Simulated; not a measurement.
# Single-point calculation of Ti

Ti (slab, 3 atoms in the cell), computed with DFT, LDA, plane waves, PAW, no spin polarisation.

The structure derives from an entry of the Crystallography Open Database. Some settings of this run were made unusual or wrong on purpose. Figures and captions count atoms from 1; the log counts them from 0 in places.

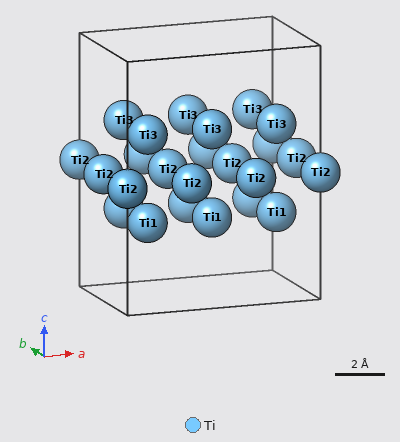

**Figure 1.** The input geometry (spheres-only view of the 3 × 2 repeat of the cell, with the vacuum cut short, seen slightly off an axis; atoms are numbered from 1 in the order of the input).

**What the run reported**

```json
{"quantity": "outcome", "value": "converged"}
{"quantity": "electrons treated", "value": "36"}
{"quantity": "free energy", "value": "−7348.8896 eV"}
{"quantity": "Fermi energy", "value": "2.125 eV"}
{"quantity": "gap on the k-point mesh", "value": "none (metallic)"}
{"quantity": "largest force (length of the vector)", "value": "0.030 eV/Å"}
{"quantity": "hardware", "value": "1 thread of AMD EPYC (Zen 3), 32 GiB of memory available, shared host"}
{"quantity": "wall time", "value": "9.1 s"}
{"quantity": "peak memory", "value": "0.4 GiB"}
```

**What went wrong**

A setting was made wrong on purpose: a smearing of electronvolts (`scf.occupations`). So wide a smearing fills empty bands and washes out gaps and moments. The run converged all the same; its numbers are those of the faulty input and shouldn't be used.

**Input file**
```yaml
crystal:
  lattice:
    - [2.8293575038, 0.0, 0.0]
    - [0.0, 2.8293575038, 0.0]
    - [0.0, 0.0, 18.0013157547]
  atoms:
    - { symbol: Ti, position: [0.5, 0.5, 0.3888604642] }
    - { symbol: Ti, position: [0.0, 0.0, 0.4925939731] }
    - { symbol: Ti, position: [0.5, 0.5, 0.5963482665] }
basis:
  ecutwfc: 420
kpoints:
  mp_grid: { grid: [10, 10, 1] }
hamiltonian:
  xc: lda
scf:
  occupations: { method: methfessel_paxton, width: 1.0 }
  max_iter: 50
output:
  forces: true
  eigenvalues: true
efield:
  axis: 3
  dipole_correction: true
  ramp_width: 0.04
```

Run as:
```bash
dft run input.yaml --threads 1 --pin off --max-ram 3072MiB --backend cpu --events-out ev --progress --plain --runs-dir out
```

**What the program printed**
```
band count auto-derived: 27 (N_el = 36.0; filled up to band 18; 22 by the electrons, moments and atoms)
Engine: dft, x86_64-unknown-linux-gnu
Pseudopotentials: kind: paw
Pseudopotential: Ti, paw, valence charge 12, recommended cutoff 420 eV (normal), Ti.paw
Functional definition: SPW92
  exchange = slater_x
  correlation = pw_c
Crystal: 3 atoms, lattice volume = 144.105 Å³
Basis set: ecut = 420 eV, 2849 PW (Γ)
Bands: 27, of which v1, the nominal top of the filled ones, is band 18 counted from 1 (17 counted from 0)
Symmetry: 8 space group operations
Space group: P4mm (ITA 99), of the structure as read, at distance tolerance 5.2e-5 Å
k-points: 21 of 100
Non-local potential: Ti, projectors of the file, l = 0: 3, l = 1: 2, l = 2: 3, l = 3: 1
PAW form: soft (Blöchl's): semilocal exchange-correlation on the pseudo side does not see the compensation charge
PAW frozen core: Ti, regenerated for the run's functional, and the local potential with it (the file was generated under x = pbe(κ = 0.804, μ = 0.2195149727645171), c = pbe(β = 0.06672455060314922))
PAW one-centre angular grid: Ti, 590 points (default); XC on 64 Gauss nodes
Initial density: superposition of atomic densities (neutral atoms: chi_scale 0, normalization atom), corrected by the library's trained network
Initial wavefunctions: pseudopotential atomic-orbital guess
Functional: x = slater, c = lda
SCF iter   1: F=—  HF=-7348.893051 eV  |F-HF|=—  |Δ(HF+E_count)|=         —  Δρ=5.52e-3  dr2=4.79e-2  ethr=1.77e-3  p=0.000 e·Å  D=4.59e-6 V/Å  ΔV_dip=-0.00 eV  dr2_dipole=3.51e-7  V_vac-E_F(+/−)=4.02/4.02 eV  ⟨swp⟩=7.0  Hψ=6014  notcnv=0
efield: sawtooth ramp at fractional position 0.9726 (placed from the atoms, in the widest stretch of the axis that holds none; the zero of the levels goes with the place), width 0.0400; the density the first Hamiltonian is built on has a dipole p = 0.000 e·Å; the dipole correction subtracts the counter field D = 4.59e-6 V/Å, which shifts the + side's vacuum level by -0.00 eV against the − side's; the planar-averaged density in the ramp window peaks in size at 1.3e-4 e/Å³
automatic band count: the SCF goes on with 36 bands, as 27 were too few: the levels above may hold too much charge
preconditioner: auto → LDOS  [metal: Δε(μ)=0.007 eV  Ē_g=5.621 eV  σ=1.000 eV  W_gap=0.01  n_scr=12 (ndim 8)  ℏωp=10.7 eV  f_vac=0.560  D(μ)=4.53/eV (n_scr^D=32)  β→1.0]
SCF iter   2: F=—  HF=-7348.893675 eV  |F-HF|=—  |Δ(HF+E_count)|=   6.24e-4  S|Δr|=    0.00e0  Δρ=4.20e-3  dr2=3.82e-2  ethr=1.33e-4  p=0.000 e·Å  D=1.16e-5 V/Å  ΔV_dip=-0.00 eV  dr2_dipole=5.37e-6  V_vac-E_F(+/−)=4.21/4.21 eV  ⟨swp⟩=2.0  Hψ=1120  notcnv=0
SCF iter   3: F=—  HF=-7348.889468 eV  |F-HF|=—  |Δ(HF+E_count)|=   4.21e-3  S|Δr|=    0.00e0  Δρ=8.54e-4  dr2=1.45e-3  ethr=1.06e-4  p=-0.000 e·Å  D=-5.67e-7 V/Å  ΔV_dip=0.00 eV  dr2_dipole=1.19e-7  V_vac-E_F(+/−)=4.21/4.21 eV  ⟨swp⟩=2.1  Hψ=830  notcnv=0
SCF iter   4: F=—  HF=-7348.889556 eV  |F-HF|=—  |Δ(HF+E_count)|=   8.90e-5  S|Δr|=    0.00e0  Δρ=1.78e-4  dr2=4.70e-5  ethr=4.02e-6  p=0.000 e·Å  D=5.90e-6 V/Å  ΔV_dip=-0.00 eV  dr2_dipole=5.80e-8  V_vac-E_F(+/−)=4.23/4.23 eV  ⟨swp⟩=2.0  Hψ=876  notcnv=0
SCF iter   5: F=—  HF=-7348.889556 eV  |F-HF|=—  |Δ(HF+E_count)|=   1.29e-7  S|Δr|=    0.00e0  Δρ=7.82e-5  dr2=8.55e-6  ethr=1.30e-7  p=-0.000 e·Å  D=-1.33e-5 V/Å  ΔV_dip=0.00 eV  dr2_dipole=8.92e-8  V_vac-E_F(+/−)=4.24/4.24 eV  ⟨swp⟩=2.3  Hψ=1252  notcnv=0
SCF iter   6: F=—  HF=-7348.889555 eV  |F-HF|=—  |Δ(HF+E_count)|=   1.19e-6  S|Δr|=    0.00e0  Δρ=1.66e-5  dr2=4.84e-7  ethr=2.38e-8  p=-0.000 e·Å  D=-2.48e-6 V/Å  ΔV_dip=0.00 eV  dr2_dipole=1.26e-8  V_vac-E_F(+/−)=4.24/4.24 eV  ⟨swp⟩=3.3  Hψ=1348  notcnv=0
SCF iter   7: F=—  HF=-7348.889555 eV  |F-HF|=—  |Δ(HF+E_count)|=   2.85e-9  S|Δr|=    0.00e0  Δρ=6.63e-6  dr2=1.17e-7  ethr=2.78e-10  p=-0.000 e·Å  D=-7.24e-6 V/Å  ΔV_dip=0.00 eV  dr2_dipole=2.71e-9  V_vac-E_F(+/−)=4.24/4.24 eV  ⟨swp⟩=12.9  Hψ=3988  notcnv=0
SCF iter   8: F=-7348.889555 eV  HF=-7348.889555 eV  |F-HF|=1.37e-8  |Δ(HF+E_count)|=   1.65e-8  S|Δr|=    0.00e0  Δρ=3.38e-6  dr2=2.41e-8  ethr=2.78e-10  p=-0.000 e·Å  D=-6.02e-6 V/Å  ΔV_dip=0.00 eV  dr2_dipole=8.26e-14  V_vac-E_F(+/−)=4.24/4.24 eV  ⟨swp⟩=6.2  Hψ=2296  notcnv=0
SCF 1 converged in 8 iterations: F = -7348.889555 eV  dr2 = 2.41e-8
  greatest PAW one-centre occupation: 0.999 electrons in one spin orbital (limit 2), on the Ti atom at site 1 (counted from 0), in its partial waves of l = 0
SCF converged after 8 iterations
Stability not checked: this state was not tested for a lower state beside it, because cold or Methfessel-Paxton smearing, or corrected tetrahedra, fill the levels in a way that the test cannot read (fill_not_monotonic; see scf.lower_state_search)
Free energy (F): -7348.889555 eV
Harris-Foulkes:  -7348.889555 eV  (|F-HF|=1.37e-8)
Internal energy: -7348.999140 eV  (E = F + TS)
E sigma→0 (E₀):  -7348.916951 eV
Entropy (-TS):   0.109584 eV (36.528 meV/atom)
Fermi energy:    2.125405 eV
Dipole field:    D = -0.000006 V/Å  (p = -0.000004 e·Å, saw-weighted, corrected)
Work function:   Φ+ = 4.2436 eV   Φ− = 4.2435 eV
Levels:          The Fermi level and band energies are counted from a zero that moves with the ramp; work functions are not
--- Per-component energies (eV) ---
  E_band       = -863.502775
  E_kinetic    = 820.008038
  E_local      = -23680.620436  (includes V_loc(G=0)·N_el)
  E_nonlocal   = 38.750141
  E_hartree    = 11419.741782
  E_xc         = -288.865188
  E_vxc        = -363.470364  (∫ρ·V_xc dr)
  E_paw        = -2998.604642  (= ΣΔE_a)
  E_vpaw       = -517.667837  (= ΣTr[D̂ρ^β])
  E_aug_tail   = 0.000328  (compensation charges beyond the density's cutoff)
  E_efield     = 0.000000  (sawtooth field / dipole correction)
  E_vefield    = -0.000000  (∫n·V_field dr)
  E_ewald      = 7339.612987
  E_core_change = 0.977851  (= ΣΔE_core)
  E_smearing   = 0.109584  (= −TS)
  E_closure    = -0.000000  (closes the sum)
  Σ components = -7348.889555   (vs F -7348.889555, Δ=0.00e0)
--- Forces (eV/Å), atoms counted from 1 ---
  atom   1  Ti     0.00000000     0.00000000     0.02825821
  atom   2  Ti     0.00000000     0.00000000     0.00177254
  atom   3  Ti    -0.00000000     0.00000000    -0.03021031
  max |Σ_I F_I| component: 1.80e-4 eV/Å
--- Band table (eV; the first three rows and the last of 21) ---
  k-point 0: bands = ["-54.0548", "-54.0218", "-53.5868", "-30.8645", "-30.6971", "-30.3741", "-30.3741", "-30.3111", "-30.3111", "-30.0126", "-29.9096", "-29.9096", "-3.2573", "-1.5541", "-0.7397", "0.2298", "1.3100", "2.0054", "2.1156", "2.7613", "3.1986", "3.1986", "4.2015", "4.2015", "4.7413", "4.7628", "4.8131", "5.2124", "5.8269", "5.8269", "5.9474", "5.9627", "6.6910", "7.7563", "9.7279", "11.4270"]
  k-point 1: bands = ["-54.0463", "-54.0161", "-53.5839", "-30.8509", "-30.7100", "-30.4108", "-30.3784", "-30.3649", "-30.3071", "-29.9953", "-29.9488", "-29.9107", "-3.0324", "-1.3579", "-0.5632", "0.3484", "1.3781", "2.0002", "2.1705", "2.8273", "3.1950", "3.2264", "4.0308", "4.1049", "4.2795", "4.7434", "4.9335", "4.9638", "5.8371", "5.9530", "6.0372", "6.1754", "7.2120", "7.9549", "9.9866", "11.5885"]
  k-point 2: bands = ["-54.0238", "-54.0011", "-53.5766", "-30.8193", "-30.7524", "-30.5230", "-30.5066", "-30.3402", "-30.2963", "-30.0406", "-29.9763", "-29.9144", "-2.4056", "-0.8640", "-0.1319", "0.6727", "1.5855", "1.9320", "2.2319", "3.1212", "3.2640", "3.3228", "3.5064", "3.6716", "4.0247", "4.5815", "4.5855", "5.2958", "5.6848", "6.0559", "6.5033", "6.7713", "8.1403", "8.5199", "10.7175", "11.9872"]
  k-point 20: bands = ["-53.9049", "-53.9041", "-53.4994", "-30.8656", "-30.8656", "-30.7240", "-30.7240", "-30.5937", "-30.5775", "-30.2506", "-30.2506", "-30.0935", "-0.3668", "-0.2997", "0.5038", "0.5368", "0.5368", "1.9316", "1.9316", "4.2007", "4.4619", "4.4619", "5.1195", "5.6383", "6.1588", "6.1622", "6.4652", "6.6020", "6.6020", "10.1563", "10.1563", "11.8199", "11.8370", "11.8592", "11.8851", "12.8391"]
```
